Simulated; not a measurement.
**AlSiH₅ (singlet): wB97M-V, B2PLYP, RKS PBE0 over a scan of the distance Al1–H4 along a hydrogen transfer, cc-pVDZ**

Aim: run AlSiH₅ (singlet) with these functionals over a scan of the distance Al1–H4 along a hydrogen transfer, and hold them against the top wave-function level at the same points.

The runs use an electronic-structure code, Gaussian basis; cc-pVDZ, all electrons in the functionals, frozen cores in the correlation of double hybrids and RPA.

Plan: wB97M-V, B2PLYP, RKS PBE0, at 1.475 Å; 1.586 Å; 1.701 Å; 1.816 Å; 1.931 Å; 2.046 Å; 2.161 Å; 2.276 Å; 2.391 Å.

6 further runs of the same task are left out: 5 that didn't finish, 1 set aside as unsound or not needed.

### 1 The system

The geometry derives from fragments relaxed apart (PBE0/def2-TZVP) and kept rigid, so it is no stationary point. A hydrogen atom is moved between rigid fragments.

7 atoms, charge 0, spin multiplicity 1.

Atoms are counted from 1 here; the program's logs count them from 0.

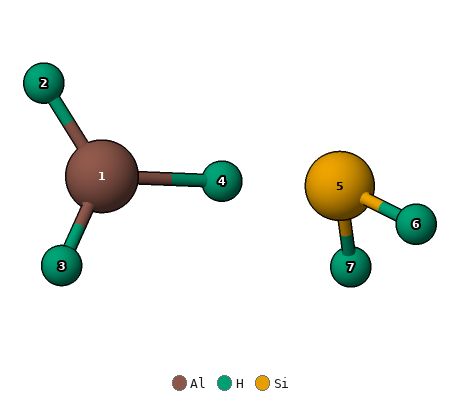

The geometry (aluminium brown, hydrogen teal, silicon amber); atoms are numbered from 1 in the order of the file.

No dispersion term is added; wB97M-V holds VV10 nonlocal correlation.

The geometry shown and the zero of energy belong to the point 1.931 Å. The yardstick, RCCSDT(Q), and other wave-function levels (R restricted, U unrestricted, valence and pair active spaces) come from earlier runs.

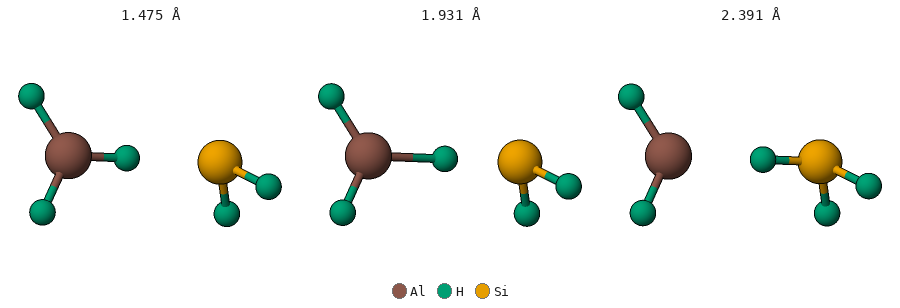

Three points of the scan; sticks are drawn by distance.

### 2 wB97M-V, 1.475 Å

File in.yaml:

```yaml
crystal:
  periodic: [false, false, false]
  atoms:
    - {symbol: Al, position_ang: [-1.937233, 0.029322, 0.000000]}
    - {symbol: H, position_ang: [-2.730156, 1.402706, 0.000000]}
    - {symbol: H, position_ang: [-2.730157, -1.344062, 0.000000]}
    - {symbol: H, position_ang: [-0.462233, 0.029322, 0.000000]}
    - {symbol: Si, position_ang: [1.893767, 0.029322, 0.000000]}
    - {symbol: H, position_ang: [2.505948, -0.844962, 1.090012]}
    - {symbol: H, position_ang: [2.505948, -0.844962, -1.090012]}
basis:
  gaussian: {orbitals: cc-pVDZ}
magnetization: {spin_polarized: true, initial_magnetization: 0}
hamiltonian: {xc: {name: wB97M-V}}
output: {forces: true, orbitals: {seedname: orbitals}}
```

Command:

```console
> dft run in.yaml --threads 1 --pin off --events-out ev --progress --plain --max-ram 2393MiB
```

Output (excerpt; [...] marks lines left out):

```text
Functional definition: wB97M-V
  name "wB97M-V"
  cite "Mardirossian & Head-Gordon, J. Chem. Phys. 144, 214110 (2016) doi:10.1063/1.4952647"
  cite "Becke, J. Chem. Phys. 107, 8554 (1997) doi:10.1063/1.475007"
  cite "Vydrov & Van Voorhis, J. Chem. Phys. 133, 244103 (2010) doi:10.1063/1.3521275"
  # Of w^i u^j: cxij and so on, Table III.
[...]
  gx(w, u) = 1 - cx + cx01*u + cx10*w
  gss(w, u) = css00 + css04*u^4 + css10*w + css20*w^2 + css43*w^4*u^3
  gos(w, u) = cos00 + cos10*w + (cos20 + cos21*u)*w^2 + (cos60 + cos61*u)*w^6
[...]
      + integral(e_c_pw_mod_opposite_spin*gos(b97_w_opposite, b97_u_opposite)) + vv10(b, c)
579 factors; integrals over basis functions are off by at most 1.1e-3 eV
[...]
Total energy: -14550.75713433 eV, -534.7304618292 hartree
Atom 0 at    -1.937233     0.029322     0.000000 Å, force    -2.164243    -0.069857     0.000000 eV/Å
Atom 1 at    -2.730156     1.402706     0.000000 Å, force     0.067775    -0.005993     0.000000 eV/Å
Atom 2 at    -2.730157    -1.344062     0.000000 Å, force     0.011960     0.000771    -0.000000 eV/Å
Atom 3 at    -0.462233     0.029322     0.000000 Å, force     1.898088    -0.225102     0.000000 eV/Å
Atom 4 at     1.893767     0.029322     0.000000 Å, force     0.605524     0.919334    -0.000000 eV/Å
Atom 5 at     2.505948    -0.844962     1.090012 Å, force    -0.209552    -0.309577     0.146219 eV/Å
Atom 6 at     2.505948    -0.844962    -1.090012 Å, force    -0.209552    -0.309577    -0.146219 eV/Å
Dipole moment:    -0.221490    -0.018042    -0.000000 e Å
```

It took 4.8 s on 1 thread of AMD EPYC 9R45, shared host.

From the report: ⟨S²⟩ of the determinant 0.000 (pure singlet: 0.00).

### 3 wB97M-V, 1.586 Å

File in.yaml:

```yaml
crystal:
  periodic: [false, false, false]
  atoms:
    - {symbol: Al, position_ang: [-1.939092, 0.029322, 0.000000]}
    - {symbol: H, position_ang: [-2.732015, 1.402706, 0.000000]}
    - {symbol: H, position_ang: [-2.732016, -1.344062, 0.000000]}
    - {symbol: H, position_ang: [-0.353244, 0.029322, 0.000000]}
    - {symbol: Si, position_ang: [1.891908, 0.029322, 0.000000]}
    - {symbol: H, position_ang: [2.504089, -0.844962, 1.090012]}
    - {symbol: H, position_ang: [2.504089, -0.844962, -1.090012]}
basis:
  gaussian: {orbitals: cc-pVDZ}
magnetization: {spin_polarized: true, initial_magnetization: 0}
hamiltonian: {xc: {name: wB97M-V}}
output: {orbitals: {seedname: orbitals}}
```

Launched as before.

Output (excerpt; [...] marks lines left out):

```text
Functional definition: wB97M-V
  name "wB97M-V"
  cite "Mardirossian & Head-Gordon, J. Chem. Phys. 144, 214110 (2016) doi:10.1063/1.4952647"
  cite "Becke, J. Chem. Phys. 107, 8554 (1997) doi:10.1063/1.475007"
  cite "Vydrov & Van Voorhis, J. Chem. Phys. 133, 244103 (2010) doi:10.1063/1.3521275"
  # Of w^i u^j: cxij and so on, Table III.
[...]
  gx(w, u) = 1 - cx + cx01*u + cx10*w
[...]
579 factors; integrals over basis functions are off by at most 1.3e-3 eV
229 factors; integrals over basis functions are off by at most 1.2e-5 eV
[...]
mean field -14550.86720132 eV, -534.7345067166 hartree, gradient 6.3e-5 eV, S^2 0.000000; 1 other end points of the search recorded, 0 dependent functions left out
reference -14550.86725478 eV, -534.7345086810 hartree; 16, 16 occupied and 45, 45 virtual orbitals, 579 factors
Total energy: -14550.86725478 eV, -534.7345086810 hartree
```

Wall time 3.6 s (1 thread of AMD EPYC 9R45, shared host).

From the report: ⟨S²⟩ of the determinant 0.000 (pure singlet: 0.00).

### 4 wB97M-V, 1.701 Å

File in.yaml:

```yaml
crystal:
  periodic: [false, false, false]
  atoms:
    - {symbol: Al, position_ang: [-1.941023, 0.029322, 0.000000]}
    - {symbol: H, position_ang: [-2.733946, 1.402706, 0.000000]}
    - {symbol: H, position_ang: [-2.733947, -1.344062, 0.000000]}
    - {symbol: H, position_ang: [-0.240023, 0.029322, 0.000000]}
    - {symbol: Si, position_ang: [1.889977, 0.029322, 0.000000]}
    - {symbol: H, position_ang: [2.502158, -0.844962, 1.090012]}
    - {symbol: H, position_ang: [2.502158, -0.844962, -1.090012]}
basis:
  gaussian: {orbitals: cc-pVDZ}
magnetization: {spin_polarized: true, initial_magnetization: 0}
hamiltonian: {xc: {name: wB97M-V}}
output: {forces: true, orbitals: {seedname: orbitals}}
```

Launched as before.

Output (excerpt; [...] marks lines left out):

```text
Functional definition: wB97M-V
  name "wB97M-V"
  cite "Mardirossian & Head-Gordon, J. Chem. Phys. 144, 214110 (2016) doi:10.1063/1.4952647"
  cite "Becke, J. Chem. Phys. 107, 8554 (1997) doi:10.1063/1.475007"
  cite "Vydrov & Van Voorhis, J. Chem. Phys. 133, 244103 (2010) doi:10.1063/1.3521275"
  # Of w^i u^j: cxij and so on, Table III.
[...]
  gx(w, u) = 1 - cx + cx01*u + cx10*w
[...]
Atom 3 at    -0.240023     0.029322     0.000000 Å, force    -0.807410    -0.269277     0.000000 eV/Å
Atom 4 at     1.889977     0.029322     0.000000 Å, force     0.745400     1.114664     0.000000 eV/Å
Atom 5 at     2.502158    -0.844962     1.090012 Å, force    -0.337624    -0.348382     0.172994 eV/Å
Atom 6 at     2.502158    -0.844962    -1.090012 Å, force    -0.337624    -0.348382    -0.172994 eV/Å
Dipole moment:    -0.424474    -0.014747    -0.000000 e Å
```

Run time: 4.5 s. Hardware: 1 thread of AMD EPYC 9R45, shared host.

From the report: ⟨S²⟩ of the determinant 0.000 (pure singlet: 0.00).

### 5 wB97M-V, 1.816 Å

File in.yaml:

```yaml
crystal:
  periodic: [false, false, false]
  atoms:
    - {symbol: Al, position_ang: [-1.942951, 0.029322, 0.000000]}
    - {symbol: H, position_ang: [-2.735874, 1.402706, 0.000000]}
    - {symbol: H, position_ang: [-2.735875, -1.344062, 0.000000]}
    - {symbol: H, position_ang: [-0.126951, 0.029322, 0.000000]}
    - {symbol: Si, position_ang: [1.888049, 0.029322, 0.000000]}
    - {symbol: H, position_ang: [2.500229, -0.844962, 1.090012]}
    - {symbol: H, position_ang: [2.500229, -0.844962, -1.090012]}
basis:
  gaussian: {orbitals: cc-pVDZ}
magnetization: {spin_polarized: true, initial_magnetization: 0}
hamiltonian: {xc: {name: wB97M-V}}
output: {orbitals: {seedname: orbitals}}
```

The command is unchanged.

Output (excerpt; [...] marks lines left out):

```text
Functional definition: wB97M-V
  name "wB97M-V"
  cite "Mardirossian & Head-Gordon, J. Chem. Phys. 144, 214110 (2016) doi:10.1063/1.4952647"
  cite "Becke, J. Chem. Phys. 107, 8554 (1997) doi:10.1063/1.475007"
  cite "Vydrov & Van Voorhis, J. Chem. Phys. 133, 244103 (2010) doi:10.1063/1.3521275"
  # Of w^i u^j: cxij and so on, Table III.
[...]
  gx(w, u) = 1 - cx + cx01*u + cx10*w
[...]
579 factors; integrals over basis functions are off by at most 1.6e-3 eV
229 factors; integrals over basis functions are off by at most 1.1e-5 eV
[...]
mean field -14550.70084941 eV, -534.7283933964 hartree, gradient 9.7e-6 eV, S^2 0.000000; 1 other end points of the search recorded, 0 dependent functions left out
reference -14550.70090270 eV, -534.7283953550 hartree; 16, 16 occupied and 45, 45 virtual orbitals, 579 factors
Total energy: -14550.70090270 eV, -534.7283953550 hartree
```

Wall time 4.5 s (1 thread of AMD EPYC 9R45, shared host).

From the report: ⟨S²⟩ of the determinant 0.000 (pure singlet: 0.00).

### 6 wB97M-V, 1.931 Å

File in.yaml:

```yaml
crystal:
  periodic: [false, false, false]
  atoms:
    - {symbol: Al, position_ang: [-1.944879, 0.029322, 0.000000]}
    - {symbol: H, position_ang: [-2.737803, 1.402706, 0.000000]}
    - {symbol: H, position_ang: [-2.737803, -1.344062, 0.000000]}
    - {symbol: H, position_ang: [-0.013879, 0.029322, 0.000000]}
    - {symbol: Si, position_ang: [1.886121, 0.029322, 0.000000]}
    - {symbol: H, position_ang: [2.498301, -0.844962, 1.090012]}
    - {symbol: H, position_ang: [2.498301, -0.844962, -1.090012]}
basis:
  gaussian: {orbitals: cc-pVDZ}
magnetization: {spin_polarized: true, initial_magnetization: 0}
hamiltonian: {xc: {name: wB97M-V}}
output: {forces: true, orbitals: {seedname: orbitals}}
```

Same command.

Output (excerpt; [...] marks lines left out):

```text
Functional definition: wB97M-V
  name "wB97M-V"
  cite "Mardirossian & Head-Gordon, J. Chem. Phys. 144, 214110 (2016) doi:10.1063/1.4952647"
  cite "Becke, J. Chem. Phys. 107, 8554 (1997) doi:10.1063/1.475007"
  cite "Vydrov & Van Voorhis, J. Chem. Phys. 133, 244103 (2010) doi:10.1063/1.3521275"
  # Of w^i u^j: cxij and so on, Table III.
[...]
  gx(w, u) = 1 - cx + cx01*u + cx10*w
[...]
Atom 3 at    -0.013879     0.029322     0.000000 Å, force    -1.522290    -0.248875     0.000000 eV/Å
Atom 4 at     1.886121     0.029322     0.000000 Å, force     0.838708     1.122139     0.000000 eV/Å
Atom 5 at     2.498301    -0.844962     1.090012 Å, force    -0.471676    -0.314526     0.198831 eV/Å
Atom 6 at     2.498301    -0.844962    -1.090012 Å, force    -0.471676    -0.314526    -0.198831 eV/Å
Dipole moment:    -0.626489     0.003042     0.000000 e Å
```

Wall time 5.5 s (1 thread of AMD EPYC 9R45, shared host).

From the report: ⟨S²⟩ of the determinant 0.000 (pure singlet: 0.00).

### 7 wB97M-V, 2.046 Å

File in.yaml:

```yaml
crystal:
  periodic: [false, false, false]
  atoms:
    - {symbol: Al, position_ang: [-1.946808, 0.029322, 0.000000]}
    - {symbol: H, position_ang: [-2.739731, 1.402706, 0.000000]}
    - {symbol: H, position_ang: [-2.739732, -1.344062, 0.000000]}
    - {symbol: H, position_ang: [0.099192, 0.029322, 0.000000]}
    - {symbol: Si, position_ang: [1.884192, 0.029322, 0.000000]}
    - {symbol: H, position_ang: [2.496372, -0.844962, 1.090012]}
    - {symbol: H, position_ang: [2.496372, -0.844962, -1.090012]}
basis:
  gaussian: {orbitals: cc-pVDZ}
magnetization: {spin_polarized: true, initial_magnetization: 0}
hamiltonian: {xc: {name: wB97M-V}}
output: {orbitals: {seedname: orbitals}}
```

Launched as before.

Output (excerpt; [...] marks lines left out):

```text
Functional definition: wB97M-V
  name "wB97M-V"
  cite "Mardirossian & Head-Gordon, J. Chem. Phys. 144, 214110 (2016) doi:10.1063/1.4952647"
  cite "Becke, J. Chem. Phys. 107, 8554 (1997) doi:10.1063/1.475007"
  cite "Vydrov & Van Voorhis, J. Chem. Phys. 133, 244103 (2010) doi:10.1063/1.3521275"
  # Of w^i u^j: cxij and so on, Table III.
[...]
  gx(w, u) = 1 - cx + cx01*u + cx10*w
[...]
579 factors; integrals over basis functions are off by at most 1.5e-3 eV
229 factors; integrals over basis functions are off by at most 1.2e-5 eV
[...]
mean field -14550.35639695 eV, -534.7157350021 hartree, gradient 4.8e-6 eV, S^2 0.000000; 1 other end points of the search recorded, 0 dependent functions left out
reference -14550.35645008 eV, -534.7157369546 hartree; 16, 16 occupied and 45, 45 virtual orbitals, 579 factors
Total energy: -14550.35645008 eV, -534.7157369546 hartree
```

Run time: 5.5 s. Hardware: 1 thread of AMD EPYC 9R45, shared host.

From the report: ⟨S²⟩ of the determinant 0.000 (pure singlet: 0.00).

From 1.931 Å: +17.2 kJ/mol.

### 8 wB97M-V, 2.161 Å

File in.yaml:

```yaml
crystal:
  periodic: [false, false, false]
  atoms:
    - {symbol: Al, position_ang: [-1.948736, 0.029322, 0.000000]}
    - {symbol: H, position_ang: [-2.741660, 1.402706, 0.000000]}
    - {symbol: H, position_ang: [-2.741660, -1.344062, 0.000000]}
    - {symbol: H, position_ang: [0.212264, 0.029322, 0.000000]}
    - {symbol: Si, position_ang: [1.882264, 0.029322, 0.000000]}
    - {symbol: H, position_ang: [2.494444, -0.844962, 1.090012]}
    - {symbol: H, position_ang: [2.494444, -0.844962, -1.090012]}
basis:
  gaussian: {orbitals: cc-pVDZ}
magnetization: {spin_polarized: true, initial_magnetization: 0}
hamiltonian: {xc: {name: wB97M-V}}
output: {orbitals: {seedname: orbitals}}
```

Launched as before.

Output (excerpt; [...] marks lines left out):

```text
Functional definition: wB97M-V
  name "wB97M-V"
  cite "Mardirossian & Head-Gordon, J. Chem. Phys. 144, 214110 (2016) doi:10.1063/1.4952647"
  cite "Becke, J. Chem. Phys. 107, 8554 (1997) doi:10.1063/1.475007"
  cite "Vydrov & Van Voorhis, J. Chem. Phys. 133, 244103 (2010) doi:10.1063/1.3521275"
  # Of w^i u^j: cxij and so on, Table III.
[...]
  gx(w, u) = 1 - cx + cx01*u + cx10*w
[...]
578 factors; integrals over basis functions are off by at most 1.3e-3 eV
229 factors; integrals over basis functions are off by at most 1.2e-5 eV
[...]
mean field -14550.17475227 eV, -534.7090596832 hartree, gradient 5.2e-6 eV, S^2 0.142584; 3 other end points of the search recorded, 0 dependent functions left out
reference -14550.17480517 eV, -534.7090616273 hartree; 16, 16 occupied and 45, 45 virtual orbitals, 578 factors
Total energy: -14550.17480517 eV, -534.7090616273 hartree
```

It took 10 s on 1 thread of AMD EPYC 9R45, shared host.

From the report: ⟨S²⟩ of the determinant 0.143 (pure singlet: 0.00).

From 1.931 Å: +34.7 kJ/mol.

### 9 wB97M-V, 2.276 Å

File in.yaml:

```yaml
crystal:
  periodic: [false, false, false]
  atoms:
    - {symbol: Al, position_ang: [-1.950665, 0.029322, 0.000000]}
    - {symbol: H, position_ang: [-2.743588, 1.402706, 0.000000]}
    - {symbol: H, position_ang: [-2.743589, -1.344062, 0.000000]}
    - {symbol: H, position_ang: [0.325335, 0.029322, 0.000000]}
    - {symbol: Si, position_ang: [1.880335, 0.029322, 0.000000]}
    - {symbol: H, position_ang: [2.492516, -0.844962, 1.090012]}
    - {symbol: H, position_ang: [2.492515, -0.844962, -1.090012]}
basis:
  gaussian: {orbitals: cc-pVDZ}
magnetization: {spin_polarized: true, initial_magnetization: 0}
hamiltonian: {xc: {name: wB97M-V}}
output: {orbitals: {seedname: orbitals}}
```

Same command.

Output (excerpt; [...] marks lines left out):

```text
Functional definition: wB97M-V
  name "wB97M-V"
  cite "Mardirossian & Head-Gordon, J. Chem. Phys. 144, 214110 (2016) doi:10.1063/1.4952647"
  cite "Becke, J. Chem. Phys. 107, 8554 (1997) doi:10.1063/1.475007"
  cite "Vydrov & Van Voorhis, J. Chem. Phys. 133, 244103 (2010) doi:10.1063/1.3521275"
  # Of w^i u^j: cxij and so on, Table III.
[...]
  gx(w, u) = 1 - cx + cx01*u + cx10*w
[...]
578 factors; integrals over basis functions are off by at most 1.2e-3 eV
229 factors; integrals over basis functions are off by at most 1.1e-5 eV
[...]
mean field -14550.04248886 eV, -534.7041990926 hartree, gradient 2.7e-5 eV, S^2 0.528918; 6 other end points of the search recorded, 0 dependent functions left out
reference -14550.04254132 eV, -534.7042010204 hartree; 16, 16 occupied and 45, 45 virtual orbitals, 578 factors
Total energy: -14550.04254132 eV, -534.7042010204 hartree
```

Run time: 13 s. Hardware: 1 thread of AMD EPYC 9R45, shared host.

From the report: ⟨S²⟩ of the determinant 0.529 (pure singlet: 0.00). The determinant is far from a pure spin state, so its energy mixes those of several spin states (harmless only where they are near-degenerate, as at dissociation).

From 1.931 Å: +47.5 kJ/mol.

(Continued in part 2 of 3.)
